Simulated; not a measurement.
# AlH₈NSi₂: single points with varied inputs, part 2 of 2

Gaussian basis; the settings change from run to run. The steps go on from the part before.

### Step 7. HSE06/aug-cc-pVDZ

This run has D4 dispersion, the search for lower states set to full.

in.yaml

```yaml
crystal:
  periodic: [false, false, false]
  atoms:
    - {symbol: Al, position_ang: [-0.895033, 1.711504, -0.255884]}
    - {symbol: N, position_ang: [-0.067057, 0.135877, -0.018245]}
    - {symbol: Si, position_ang: [-0.153202, -0.703703, 1.501565]}
    - {symbol: Si, position_ang: [0.846700, -0.600979, -1.300512]}
    - {symbol: H, position_ang: [-0.771086, 2.406524, -1.669316]}
    - {symbol: H, position_ang: [-1.700902, 2.314686, 0.961907]}
    - {symbol: H, position_ang: [1.205940, -0.894220, 2.078799]}
    - {symbol: H, position_ang: [-0.761362, -2.051451, 1.326694]}
    - {symbol: H, position_ang: [-0.980328, 0.085975, 2.449009]}
    - {symbol: H, position_ang: [0.799372, 0.274736, -2.498937]}
    - {symbol: H, position_ang: [0.288655, -1.936854, -1.648031]}
    - {symbol: H, position_ang: [2.265204, -0.797396, -0.892949]}
basis:
  gaussian: {orbitals: aug-cc-pVDZ}
hamiltonian: {xc: {name: HSE06}, dispersion: d4}
scf: {lower_state_search: full}
output: {forces: true}
```

Launch:

```bash
> dft run in.yaml --threads 4 --pin off --events-out ev --progress --plain --max-ram 10444MiB
```

Standard output:

```text
Functional definition: HSE06
  name "HSE06"
  cite "Heyd, Scuseria & Ernzerhof, J. Chem. Phys. 118, 8207 (2003) doi:10.1063/1.1564060"
  cite "Krukau, Vydrov, Izmaylov & Scuseria, J. Chem. Phys. 125, 224106 (2006) doi:10.1063/1.2404663"
  cite "Heyd & Scuseria, J. Chem. Phys. 120, 7274 (2004) doi:10.1063/1.1668634"
  cite "Ernzerhof & Perdew, J. Chem. Phys. 109, 3313 (1998) doi:10.1063/1.476928"
  cite "Perdew, Burke & Ernzerhof, Phys. Rev. Lett. 77, 3865 (1996) doi:10.1103/PhysRevLett.77.3865"
  parent pbe
  parameter a = 0.25
  parameter omega = 0.11/bohr
  # The whole range is PBE's own exchange, as in plane waves. The composition of these papers is wPBEh.
  exchange = pbe_x - a*pbe_x_sr(omega) + a*exact_x_sr(omega)
  correlation = pbe_c
1727 factors; integrals over basis functions are off by at most 6.0e-4 eV
244 factors; integrals over basis functions are off by at most 1.5e-6 eV
mean field evaluation 1: about -23951.5653 eV, gradient 6.7e1 eV
mean field evaluation 2: about -23951.5967 eV, gradient 6.7e1 eV
mean field evaluation 4: about -23960.4442 eV, gradient 1.5e1 eV
mean field evaluation 8: about -23961.1915 eV, gradient 1.0e0 eV
mean field evaluation 16: about -23961.1948 eV, gradient 2.9e-5 eV
mean field -23961.19484792 eV, -880.5576691799 hartree, gradient 2.9e-5 eV, S^2 0.000000; 0 other end points of the search recorded, 0 dependent functions left out
the calculation of the forces begins
reference -23961.19497497 eV, -880.5576738487 hartree; 28, 28 occupied and 148, 148 virtual orbitals, 1727 factors
Total energy: -23961.44463999 eV, -880.5668488693 hartree
Atom 0 at    -0.895033     1.711504    -0.255884 Å, force    -0.246956     0.470982    -0.070596 eV/Å
Atom 1 at    -0.067057     0.135877    -0.018245 Å, force    -0.104359     0.199183    -0.029786 eV/Å
Atom 2 at    -0.153202    -0.703703     1.501565 Å, force    -0.047082    -0.287000     0.562741 eV/Å
Atom 3 at     0.846700    -0.600979    -1.300512 Å, force     0.326413    -0.248280    -0.482718 eV/Å
Atom 4 at    -0.771086     2.406524    -1.669316 Å, force     0.015918     0.038150    -0.100728 eV/Å
Atom 5 at    -1.700902     2.314686     0.961907 Å, force    -0.052432     0.030924     0.089950 eV/Å
Atom 6 at     1.205940    -0.894220     2.078799 Å, force     0.198794    -0.023579     0.076976 eV/Å
Atom 7 at    -0.761362    -2.051451     1.326694 Å, force    -0.087830    -0.193006    -0.032733 eV/Å
Atom 8 at    -0.980328     0.085975     2.449009 Å, force    -0.114394     0.108883     0.134045 eV/Å
Atom 9 at     0.799372     0.274736    -2.498937 Å, force    -0.005025     0.120986    -0.168440 eV/Å
Atom 10 at     0.288655    -1.936854    -1.648031 Å, force    -0.085668    -0.191950    -0.044234 eV/Å
Atom 11 at     2.265204    -0.797396    -0.892949 Å, force     0.202621    -0.025293     0.065523 eV/Å
Dipole moment:    -0.027558     0.052590    -0.007909 e Å
```

Run time: 2.7 s. Hardware: 4 threads of Intel Xeon 6975P-C, shared host; peak memory 0.63 GiB.

Largest force 0.633 eV/Å, dipole 0.29 D.

### Step 8. rPW86-PBE/cc-pVTZ-DK

This run has atoms shaken by 0.08 Å, D3(BJ) with three-body dispersion.

in.yaml

```yaml
crystal:
  periodic: [false, false, false]
  atoms:
    - {symbol: Al, position_ang: [-1.039605, 1.682787, -0.183216]}
    - {symbol: N, position_ang: [-0.032836, 0.101941, 0.085657]}
    - {symbol: Si, position_ang: [-0.116729, -0.729070, 1.519338]}
    - {symbol: Si, position_ang: [0.772781, -0.623136, -1.335589]}
    - {symbol: H, position_ang: [-0.878737, 2.267018, -1.653567]}
    - {symbol: H, position_ang: [-1.554742, 2.299501, 0.861247]}
    - {symbol: H, position_ang: [1.231383, -0.781017, 2.173067]}
    - {symbol: H, position_ang: [-0.768234, -2.015476, 1.236694]}
    - {symbol: H, position_ang: [-0.868654, 0.188329, 2.480386]}
    - {symbol: H, position_ang: [0.893626, 0.222862, -2.601493]}
    - {symbol: H, position_ang: [0.338917, -1.883655, -1.567979]}
    - {symbol: H, position_ang: [2.254391, -0.983321, -0.949965]}
basis:
  gaussian: {orbitals: cc-pVTZ-DK}
hamiltonian: {xc: {name: rPW86-PBE}, dispersion: d3bjatm}
output: {forces: true}
```

Launched as before.

Standard output:

```text
Functional definition: rPW86-PBE
  name "rPW86-PBE"
  cite "Murray, Lee & Langreth, J. Chem. Theory Comput. 5, 2754 (2009) doi:10.1021/ct900365q"
  cite "Perdew, Burke & Ernzerhof, Phys. Rev. Lett. 77, 3865 (1996) doi:10.1103/PhysRevLett.77.3865"
  parent pbe
  exchange = rpw86_x
  correlation = pbe_c
1466 factors; their error is unknown
mean field evaluation 1: about -24034.4373 eV, gradient 8.1e1 eV
mean field evaluation 2: about -23956.4947 eV, gradient 1.6e2 eV
mean field evaluation 4: about -24047.2669 eV, gradient 1.0e1 eV
mean field evaluation 8: about -24047.5537 eV, gradient 2.8e-1 eV
mean field evaluation 16: about -24047.4924 eV, gradient 2.2e-4 eV
mean field -24047.49238314 eV, -883.7290451046 hartree, gradient 2.1e-5 eV, S^2 0.000000; 0 other end points of the search recorded, 0 dependent functions left out
the calculation of the forces begins
reference -24047.49252638 eV, -883.7290503687 hartree; 28, 28 occupied and 216, 216 virtual orbitals, 1466 factors
Total energy: -24047.79587652 eV, -883.7401982806 hartree
Relativity: scalar
Atom 0 at    -1.039605     1.682787    -0.183216 Å, force     3.456350    -3.408795    -4.665069 eV/Å
Atom 1 at    -0.032836     0.101941     0.085657 Å, force    -0.486293     2.266674    -3.565597 eV/Å
Atom 2 at    -0.116729    -0.729070     1.519338 Å, force     0.081420     0.087235     2.570550 eV/Å
Atom 3 at     0.772781    -0.623136    -1.335589 Å, force     2.689299     2.517443     1.049086 eV/Å
Atom 4 at    -0.878737     2.267018    -1.653567 Å, force    -0.179907    -0.054228     0.011370 eV/Å
Atom 5 at    -1.554742     2.299501     0.861247 Å, force    -2.566300     2.732646     4.802148 eV/Å
Atom 6 at     1.231383    -0.781017     2.173067 Å, force    -0.010213    -0.509518    -0.067192 eV/Å
Atom 7 at    -0.768234    -2.015476     1.236694 Å, force    -0.087064    -0.553807     0.384907 eV/Å
Atom 8 at    -0.868654     0.188329     2.480386 Å, force    -0.125829    -0.556251    -0.209781 eV/Å
Atom 9 at     0.893626     0.222862    -2.601493 Å, force    -0.407254    -0.199651     0.628904 eV/Å
Atom 10 at     0.338917    -1.883655    -1.567979 Å, force    -1.552575    -2.840920    -0.792250 eV/Å
Atom 11 at     2.254391    -0.983321    -0.949965 Å, force    -0.811634     0.519172    -0.147077 eV/Å
Dipole moment:    -0.292343     0.103968    -0.048778 e Å
```

Run time: 3.4 s. Hardware: 4 threads of Intel Xeon 6975P-C, shared host; peak memory 0.41 GiB.

Largest force 6.733 eV/Å, dipole 1.51 D.

### Step 9. RPBE/def2-TZVP

Set apart from the defaults: a point charge of 2.00 e beside it, D4 dispersion.

in.yaml

```yaml
crystal:
  periodic: [false, false, false]
  atoms:
    - {symbol: Al, position_ang: [-0.895033, 1.711504, -0.255884]}
    - {symbol: N, position_ang: [-0.067057, 0.135877, -0.018245]}
    - {symbol: Si, position_ang: [-0.153202, -0.703703, 1.501565]}
    - {symbol: Si, position_ang: [0.846700, -0.600979, -1.300512]}
    - {symbol: H, position_ang: [-0.771086, 2.406524, -1.669316]}
    - {symbol: H, position_ang: [-1.700902, 2.314686, 0.961907]}
    - {symbol: H, position_ang: [1.205940, -0.894220, 2.078799]}
    - {symbol: H, position_ang: [-0.761362, -2.051451, 1.326694]}
    - {symbol: H, position_ang: [-0.980328, 0.085975, 2.449009]}
    - {symbol: H, position_ang: [0.799372, 0.274736, -2.498937]}
    - {symbol: H, position_ang: [0.288655, -1.936854, -1.648031]}
    - {symbol: H, position_ang: [2.265204, -0.797396, -0.892949]}
basis:
  gaussian: {orbitals: def2-TZVP, point_charges: [{charge: 2.00, position_ang: [6.880, 0.157, -0.219]}]}
hamiltonian: {xc: {name: RPBE}, dispersion: d4}
output: {forces: true}
```

Launched as before.

Standard output:

```text
Functional definition: RPBE
  name "RPBE"
  cite "Hammer, Hansen & Nørskov, Phys. Rev. B 59, 7413 (1999) doi:10.1103/PhysRevB.59.7413"
  cite "Perdew, Burke & Ernzerhof, Phys. Rev. Lett. 77, 3865 (1996) doi:10.1103/PhysRevLett.77.3865"
  parameter kappa = 0.804
  parameter beta = 0.06672455060314922
  exchange = rpbe_x(kappa = kappa, mu = beta*pi^2/3)
  correlation = pbe_c(beta = beta)
1270 factors; their error is unknown
mean field evaluation 1: about -23961.8095 eV, gradient 7.5e1 eV
mean field evaluation 2: about -23898.6137 eV, gradient 1.5e2 eV
mean field evaluation 4: about -23973.0811 eV, gradient 8.1e0 eV
mean field evaluation 8: about -23973.2622 eV, gradient 1.9e-1 eV
mean field evaluation 16: about -23973.2469 eV, gradient 5.8e-5 eV
mean field -23973.24691189 eV, -881.0005743615 hartree, gradient 5.8e-5 eV, S^2 0.000000; 0 other end points of the search recorded, 0 dependent functions left out
the calculation of the forces begins
reference -23973.24696687 eV, -881.0005763822 hartree; 28, 28 occupied and 162, 162 virtual orbitals, 1270 factors
Total energy: -23974.25551805 eV, -881.0376399543 hartree
Atom 0 at    -0.895033     1.711504    -0.255884 Å, force    -0.585122     0.596771    -0.052722 eV/Å
Atom 1 at    -0.067057     0.135877    -0.018245 Å, force     0.571836    -0.145852    -0.247972 eV/Å
Atom 2 at    -0.153202    -0.703703     1.501565 Å, force    -0.468978    -0.272384     0.447286 eV/Å
Atom 3 at     0.846700    -0.600979    -1.300512 Å, force    -0.837170    -0.014742    -0.175616 eV/Å
Atom 4 at    -0.771086     2.406524    -1.669316 Å, force     0.139905     0.001766    -0.135826 eV/Å
Atom 5 at    -1.700902     2.314686     0.961907 Å, force     0.022424    -0.009220     0.107181 eV/Å
Atom 6 at     1.205940    -0.894220     2.078799 Å, force     0.324642    -0.003365     0.046858 eV/Å
Atom 7 at    -0.761362    -2.051451     1.326694 Å, force     0.033350    -0.128060    -0.042759 eV/Å
Atom 8 at    -0.980328     0.085975     2.449009 Å, force     0.006844     0.091730     0.074221 eV/Å
Atom 9 at     0.799372     0.274736    -2.498937 Å, force     0.170646     0.098293    -0.119355 eV/Å
Atom 10 at     0.288655    -1.936854    -1.648031 Å, force     0.136711    -0.150284    -0.007806 eV/Å
Atom 11 at     2.265204    -0.797396    -0.892949 Å, force     0.614353    -0.021374     0.118034 eV/Å
Dipole moment:    -0.535043     0.091997     0.011767 e Å
```

Run time: 1.1 s. Hardware: 4 threads of Intel Xeon 6975P-C, shared host; peak memory 0.25 GiB.

Largest force 0.856 eV/Å, dipole 2.61 D.

### Step 10. RPA/def2-mTZVPP

Options: finite nuclei.

Edit in.yaml of step 9 so:

```diff
@@ -16,4 +16,4 @@
 basis:
-  gaussian: {orbitals: def2-TZVP, point_charges: [{charge: 2.00, position_ang: [6.880, 0.157, -0.219]}]}
-hamiltonian: {xc: {name: RPBE}, dispersion: d4}
-output: {forces: true}
+  gaussian: {orbitals: def2-mTZVPP, nuclear_model: gaussian}
+hamiltonian: {xc: {name: HF}}
+correlation: {method: rpa}
```

The command is unchanged.

Standard output:

```text
Functional definition: HF
  name "HF"
  cite "Fock, Z. Phys. 61, 126 (1930) doi:10.1007/BF01340294"
  parent pbe
  exchange = exact_x
  correlation = 0
1298 factors; integrals over basis functions are off by at most 1.5e-3 eV
mean field evaluation 1: about -23914.4583 eV, gradient 4.1e1 eV
mean field evaluation 2: about -23914.4822 eV, gradient 4.1e1 eV
mean field evaluation 4: about -23918.4924 eV, gradient 3.9e0 eV
mean field evaluation 8: about -23918.5522 eV, gradient 8.5e-2 eV
mean field -23918.55226945 eV, -878.9905833253 hartree, gradient 1.8e-6 eV, S^2 0.000000; 0 other end points of the search recorded, 0 dependent functions left out
16 core orbitals not correlated: weight in the atoms' cores, before any rotation towards them, 1.000 or more for the frozen orbitals, at most 0.000 for the correlated occupied ones
reference -23918.55226945 eV, -878.9905833253 hartree; 12, 12 occupied and 112, 112 virtual orbitals, 1298 factors
Total energy: -23934.82559908 eV, -879.5886171589 hartree
```

Wall time 1 s (4 threads of Intel Xeon 6975P-C, shared host); peak memory 0.29 GiB.

### Step 11. The runs in one table

| level | charge | multiplicity | geometry | functions | energy (eV) | time |
| --- | --- | --- | --- | --- | --- | --- |
| SPW92/pcseg-2 | 0 | 1 | relaxed | 244 | -23869.985 | 6 s |
| wPBEh/def2-TZVPP | 0 | 1 | relaxed | 269 | -23965.027 | 2.1 s |
| HSE06/aug-cc-pVDZ | 0 | 1 | shaken | 176 | -23959.495 | 2.5 s |
| PBE-QIDH/def2-TZVP | 0 | 1 | scaled | 190 | -23955.901 | 8 s |
| BLYP/def2-TZVP | -1 | 2 | relaxed | 190 | -23974.648 | 4.2 s |
| HSE06/aug-cc-pVDZ | 0 | 1 | relaxed | 176 | -23961.445 | 2.7 s |
| rPW86-PBE/cc-pVTZ-DK | 0 | 1 | shaken | 244 | -24047.796 | 3.4 s |
| RPBE/def2-TZVP | 0 | 1 | relaxed, point charge | 190 | -23974.256 | 1.1 s |
| RPA/def2-mTZVPP | 0 | 1 | relaxed | 140 | -23934.826 | 1 s |

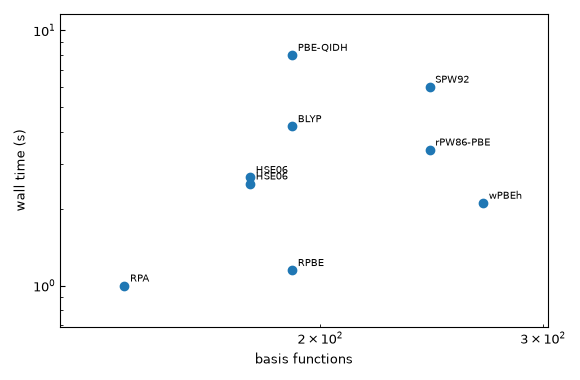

Wall time against the number of basis functions (shared host).

### Step 12. Summary of results

What follows sums up all 2 parts.

| quantity | value |
| --- | --- |
| runs | 9 |
| quickest | RPA/def2-mTZVPP, 1 s |
| slowest | PBE-QIDH/def2-TZVP, 8 s |
| spread of total energies, same state and geometry | 95.0 eV |

**Reading.** PBE-QIDH/def2-TZVP took 8 times as long as RPA/def2-mTZVPP. The jobs differ in tasks and options as well as level. The totals spread over 95 eV; they can't be compared across methods or bases. At the PBE0-D4/def2-TZVP geometry and in the same state, runs without warnings or point charges leave forces up to 0.63 eV/Å (HSE06/aug-cc-pVDZ), against 6.7 eV/Å where the atoms were moved.
